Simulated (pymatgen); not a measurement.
# Co₂P: powder lines when the lattice is scaled

Co₂P, orthorhombic, space group Pnma (No. 62), with a = 5.670 Å, b = 3.520 Å and c = 6.638 Å. Kinematic patterns for X-rays of 1.2398 Å, computed for this cell and for copies with all axes scaled by −2.0 % and +1.0 %.

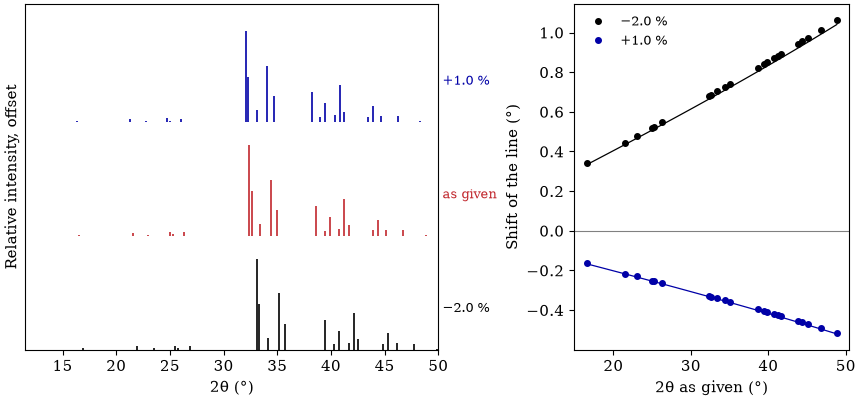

When every axis shrinks by 2.0 %, (101) at 16.53° moves by 0.34° and (122) at 48.84° by 1.06°. Differentiating Bragg's law gives Δ(2θ) = −2 tan θ · Δd/d (the curves on the right), so the same strain shifts lines at high angles most. That's why lattice constants are best taken from them.

What the underlying runs cost (pymatgen, X-ray powder pattern, Co2P): 3 runs, 1.5 s each, on 1 thread of Arm Neoverse V1, shared host.
